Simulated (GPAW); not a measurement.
## LiMoO2 (R-3m): the Mo L₃ absorption edge

How does the Mo L₃ edge of LiMoO2 (R-3m) move when the bonds are compressed or stretched?

Method: X-ray absorption from dipole matrix elements to empty bands, plane-wave PAW LDA, in GPAW 26.7.0.

## Step 1: The structure

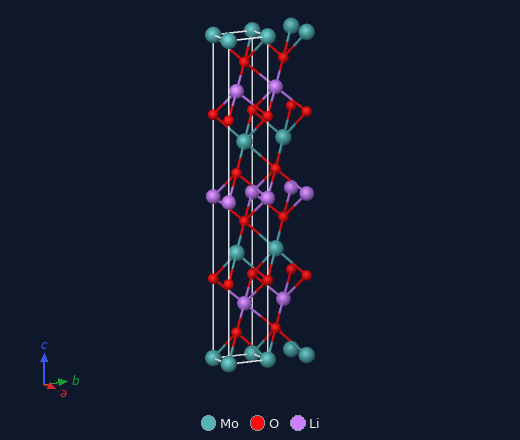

The starting structure, seen slightly off an axis (molybdenum teal, oxygen red, lithium purple). 1×2×1 cells are drawn. This picture shows the conventional cell, with its axes. Bonds to atoms that aren't drawn are left out. Some periodic images of atoms are drawn too.

## Step 2: Ground state of the crystal

The ground state comes first: it tells whether the system has a gap, which decides how the excited electron is treated.

scf.py reads:

```python
import numpy as np
from ase import Atoms
from ase.parallel import parprint, paropen
from gpaw import GPAW, PW, FermiDirac, Mixer, MixerDif, setup_paths
from gpaw.test import gen
setup_paths.insert(0, '.')
gen('Mo', name='nch2p', xcname='LDA', corehole=(2, 1, 0), write_xml=True)
from gpaw.mpi import world
world.barrier()

atoms = Atoms('MoO2Li',
    cell=[[1.38463508, 0.79941944, 5.34983415],
     [-1.38463508, 0.79941944, 5.34983415],
     [0, -1.59883887, 5.34983415]],
    scaled_positions=[[0, 0, 0],
     [0.75360679, 0.75360679, 0.75360679],
     [0.24639321, 0.24639321, 0.24639321],
     [0.5, 0.5, 0.5]],
    pbc=True)
atoms.calc = calc = GPAW(legacy_gpaw=True, mode=PW(500), xc='LDA', setups={0: 'nch2p'},
    kpts={'size': (10, 10, 10), 'gamma': True}, occupations=FermiDirac(0.05),
    charge=0, mixer=Mixer(0.1, 5, 50), maxiter=150,
    convergence={'density': 0.0001}, txt='scf.txt')
energy = atoms.get_potential_energy() + calc.get_reference_energy()
ef = calc.get_fermi_level()
out = dict(energy=energy, fermi=ef, forces=atoms.get_forces().tolist())
parprint(f'all-electron energy {energy:.4f} eV, Fermi level {ef:.4f} eV')
ev = np.array([[calc.get_eigenvalues(k, s) for k in range(len(calc.get_ibz_k_points()))] for s in range(calc.get_number_of_spins())])
out['homo'], out['lumo'], out['counts'] = ev[ev < ef].max(), ev[ev > ef].min(), sorted(set((ev < ef).sum((0, 2)).tolist()))
out['filled'] = (ev[:, 0] < ef).sum(1).tolist()
import json
with paropen('out.json', 'w') as f:
    json.dump(out, f)
```

On the command line:

```sh
OMP_NUM_THREADS=1 mpirun -n 2 gpaw python scf.py
```

Numbers of over 12 decimals in the logs are rounded to 6 here.

Output:

```text
Input parameters:
  convergence: {density: 0.0001}
  kpts: {gamma: True,
         size: (10, 10, 10)}
  maxiter: 150
  mixer: {backend: pulay,
          beta: 0.1,
          method: separate,
          nmaxold: 5,
          weight: 50}
  mode: {ecut: 500.0,
         name: pw}
  occupations: {fixmagmom: False,
                name: fermi-dirac,
                width: 0.05}
  setups: {0: nch2p}

Initialize ...

[... PAW data sets ...]

Reference energy: -114275.237970  # eV

Spin-paired calculation

[... convergence settings ...]
Symmetries present (total): 4
  [... symmetry matrices ...]

1000 k-points: 10 x 10 x 10 Monkhorst-Pack grid + [1/20,1/20,1/20]
282 k-points in the irreducible part of the Brillouin zone
       k-points in crystal coordinates                weights
   0:     0.00000000    0.00000000    0.00000000          1/1000
   1:     0.00000000    0.00000000    0.10000000          2/1000
   2:     0.00000000    0.00000000    0.20000000          2/1000
   3:     0.00000000    0.00000000    0.30000000          2/1000
   4:     0.00000000    0.00000000    0.40000000          2/1000
   5:     0.00000000    0.00000000    0.50000000          1/1000
   6:     0.10000000   -0.10000000    0.00000000          2/1000
   7:     0.10000000   -0.10000000    0.10000000          4/1000
   8:     0.10000000   -0.10000000    0.20000000          4/1000
   9:     0.10000000   -0.10000000    0.30000000          4/1000
          ...
 281:     0.50000000    0.50000000    0.50000000          1/1000

Wave functions: Plane wave expansion
  Cutoff energy: 500.000 eV
  Number of coefficients (min, max): 872, 913
  Pulay-stress correction: 0.000000 eV/Ang^3 (de/decut=0.000000)
  Using FFTW library
  Wavefunction extrapolation:
    Improved wavefunction reuse through dual PAW basis

Occupation numbers: Fermi-Dirac:
  width: 0.0500  # eV

Eigensolver
   Davidson(niter=2)

Densities:
  Coarse grid: 30*30*30 grid
  Fine grid: 60*60*60 grid
  Total Charge: 0.000000

Density mixing:
  Method: separate
  Backend: pulay
  Linear mixing parameter: 0.1
  old densities: 5
  Width of damping distribution: 1.1
  Damping of long wavelength oscillations: 50

[... Hamiltonian set-up ...]
Number of atoms: 4
Number of atomic orbitals: 25
Number of bands in calculation: 21
Number of valence electrons: 27
Bands to converge: occupied

... initialized

Initializing position-dependent things.

Density initialized from atomic densities
Creating initial wave functions:
  21 bands from LCAO basis set

       O

       Li

       O

       Mo

Atomic positions and initial magnetic moments

Positions:
   0 Mo     0.000000    0.000000    0.000000    ( 0.0000,  0.0000,  0.0000)
   1 O     -0.000000    0.000000   12.095014    ( 0.0000,  0.0000,  0.0000)
   2 O      0.000000    0.000000    3.954488    ( 0.0000,  0.0000,  0.0000)
   3 Li     0.000000    0.000000    8.024751    ( 0.0000,  0.0000,  0.0000)

Unit cell:
           periodic     x           y           z      points  spacing
  1. axis:    yes    1.384635    0.799419    5.349834    30     0.0791
  2. axis:    yes   -1.384635    0.799419    5.349834    30     0.0791
  3. axis:    yes    0.000000   -1.598839    5.349834    30     0.0791

  Lengths:   5.583638   5.583638   5.583638
  Angles:   28.716119  28.716119  28.716119

Effective grid spacing dv^(1/3) = 0.1096

iter:   1   -38.652777
iter:   2   -35.722809   -0.89  -1.01
iter:   3   -33.749051   -0.48  -1.15
iter:   4   -33.843429   -2.03  -1.47
iter:   5   -33.639294   -1.47  -1.44
iter:   6   -33.623907   -3.14  -2.14
iter:   7   -33.607341   -2.62  -2.28
iter:   8   -33.605508   -4.13  -2.80
iter:   9   -33.605543c  -5.39  -3.20
iter:  10   -33.605496c  -5.35  -3.38
iter:  11   -33.605497c  -6.66  -4.14c
iter:  12   -33.605496c  -7.83c -4.20c

Converged after 12 iterations.

Dipole moment: (-0.000000, 0.000000, -0.000000) |e|*Ang

Energy contributions relative to reference atoms: (reference = -114275.237970)

Kinetic:         +2.185102
Potential:       -6.965767
External:        +0.000000
XC:             -28.474591
Entropy (-ST):   -0.011177
Local:           -0.344653
SIC:             +0.000000
--------------------------
Free energy:    -33.611085
Extrapolated:   -33.605496

Showing only first 2 kpts
 Kpt  Band  Eigenvalues  Occupancy
  0    11      6.65421    2.00000
  0    12      7.71924    2.00000
  0    13      9.00871    1.99999
  0    14      9.00906    1.99999

  1    11      6.42881    2.00000
  1    12      7.84553    2.00000
  1    13      8.90574    2.00000
  1    14      9.28864    1.99853

Fermi level: 9.64927

No gap
No difference between direct/indirect transitions

Forces in eV/Ang:
  0 Mo    0.00000    0.00000    0.00000
  1 O     0.00000    0.00003   -0.75591
  2 O     0.00000   -0.00003    0.75591
  3 Li    0.00000    0.00000    0.00000
Scalar-relativistic atomic LDA calculation for Mo (Molybdenum, Z=42)
Core hole in 2p state (2p occupation: 6.0)
750 radial gridpoints.
|------------------------------------------------|
|------------------------------------------------|
[... the atom generator's iteration count ...]

Energy contributions:
-------------------------
Kinetic:    +4165.433536
XC:          -119.190488
Potential:  -8089.396636
-------------------------
Total:      -4043.153588

state      eigenvalue         ekin         rmax
-----------------------------------------------
1s^2.0 :  -726.903549   921.819729        0.023
2s^2.0 :  -102.713558   186.491318        0.130
2p^6.0 :   -91.946581   179.776363        0.104
3s^2.0 :   -17.462235    49.159395        0.384
3p^6.0 :   -13.925054    45.538697        0.377
3d^10.0:    -8.133190    40.156221        0.322
4s^2.0 :    -2.366080    11.169755        0.987
4p^6.0 :    -1.418343     8.974676        1.069
4d^5.0 :    -0.144545     3.941302        1.389
5s^1.0 :    -0.158732     1.146001        2.925
5p^0.0 :    -0.042684     0.511028        4.040
-----------------------------------------------
(units: Bohr and Hartree)

Generating PAW setup
Kinetic energy of the core from tauc = 4148.175022423094
Cutoffs:
rc(s)=2.340
rc(p)=2.450
rc(d)=2.450
rc(vbar)=2.340
rc(comp)=2.270
rc(nct)=2.450

Kinetic energy of the core states: 4068.393457
Charge: 0.0
Core electrons: 28.0
Valence electrons: 14.0
Pseudo-core charge: 0.000408
Shape function alpha=1.941
Pseudo-electron charge 7.312429
state    eigenvalue         norm
--------------------------------
4s(2) :    -2.366080     0.495578
5s(1) :    -0.158732     0.977403
4p(6) :    -1.418343     0.336432
5p(0) :    -0.042684     0.983393
4d(5) :    -0.144545     0.664974
*d    :     0.855455
--------------------------------

Diagonalizing with gridspacing h=0.050

state   all-electron     PAW
-------------------------------
4s:      -2.366080    -2.366752
4p:      -1.418343    -1.419647
4d:      -0.144545    -0.146057
*f:                    0.066505
-------------------------------
all-electron energy -114308.8435 eV, Fermi level 9.6493 eV
```

Elapsed: 2 min, on 2 MPI ranks of Arm Neoverse V2, shared host; peak memory 0.3 GiB.

The mesh shows no gap, so the system is treated as a metal and the core electron is put at the Fermi level (neutral cell).

## Step 3: Supercell without a hole, the energy reference

The photon energy needs a difference of total energies, so the cell and mesh of the coming hole run are first run without a hole.

scf.py, as its differences from that of step 2:

```diff
@@ -10,13 +10,25 @@
 
-atoms = Atoms('MoO2Li',
-    cell=[[1.38463508, 0.79941944, 5.34983415],
-     [-1.38463508, 0.79941944, 5.34983415],
-     [0, -1.59883887, 5.34983415]],
+atoms = Atoms('Mo4O8Li4',
+    cell=[[5.53854032, 0, 0],
+     [2.76927016, -4.79651661, 0],
+     [2.76927016, 1.59883887, -5.34983415]],
     scaled_positions=[[0, 0, 0],
-     [0.75360679, 0.75360679, 0.75360679],
-     [0.24639321, 0.24639321, 0.24639321],
-     [0.5, 0.5, 0.5]],
+     [0, 0.5, 0],
+     [0.5, 0, 0],
+     [0.5, 0.5, 0],
+     [0.50721358, 0.24639321, 0.73917963],
+     [0.50721358, 0.74639321, 0.73917963],
+     [0.00721358, 0.24639321, 0.73917963],
+     [0.00721358, 0.74639321, 0.73917963],
+     [0.49278642, 0.75360679, 0.26082037],
+     [0.49278642, 0.25360679, 0.26082037],
+     [0.99278642, 0.75360679, 0.26082037],
+     [0.99278642, 0.25360679, 0.26082037],
+     [0, 0.5, 0.5],
+     [0, 0, 0.5],
+     [0.5, 0.5, 0.5],
+     [0.5, 0, 0.5]],
     pbc=True)
 atoms.calc = calc = GPAW(legacy_gpaw=True, mode=PW(500), xc='LDA', setups={0: 'nch2p'},
-    kpts={'size': (10, 10, 10), 'gamma': True}, occupations=FermiDirac(0.05),
+    kpts={'size': (5, 5, 5), 'gamma': True}, occupations=FermiDirac(0.1),
     charge=0, mixer=Mixer(0.1, 5, 50), maxiter=150,
```

Output:

```text
Input parameters:
  convergence: {density: 0.0001}
  kpts: {gamma: True,
         size: (5, 5, 5)}
  maxiter: 150
  mixer: {backend: pulay,
          beta: 0.1,
          method: separate,
          nmaxold: 5,
          weight: 50}
  mode: {ecut: 500.0,
         name: pw}
  occupations: {fixmagmom: False,
                name: fermi-dirac,
                width: 0.1}
  setups: {0: nch2p}

Initialize ...

[...]
<dir> UserWarning: Initial realspace grid (30,30,35) inconsistent with symmetries.
  warnings.warn(
<dir> UserWarning: Using symmetrized grid: (35,35,35).

  warnings.warn('Using symmetrized grid: ({},{},{}).\n'.format(*N_c))
<dir> UserWarning: Initial realspace grid (30,30,35) inconsistent with symmetries.
  warnings.warn(
<dir> UserWarning: Using symmetrized grid: (35,35,35).

  warnings.warn('Using symmetrized grid: ({},{},{}).\n'.format(*N_c))
all-electron energy -457235.3799 eV, Fermi level 9.6147 eV
[key lines of the parts left out:]
Converged after 18 iterations.
Dipole moment: (-0.000000, 0.000000, 0.000000) |e|*Ang
Free energy:   -134.497776
Fermi level: 9.61472
```

It took 3.5 min on 2 MPI ranks; peak memory 0.44 GiB.

Reference energy: -457235.380 eV with the cores included.

[end of part 1 of 3]

[Banner, clock and machine lines of the logs are left out without a mark of their own.]

[Logs are printed without paths, hosts, clocks, repeated set-up lines and the standing remarks that a program may print on its own settings, such as how far it seeks lower states.]

[Hosts, paths, dates, database ids (printed as entryN), source tags and the programs' standing remarks are cut or masked in the printed files.]

[Lists of maxima count a maximum above −3 eV only where it reaches 4 % of the highest in the window and stands out from its surroundings by 2 % of it (1.5 % where it reaches 55 %); shoulders and weaker maxima are passed over, and of the rest the first, up to two pre-edge ones and the few strongest are named.]
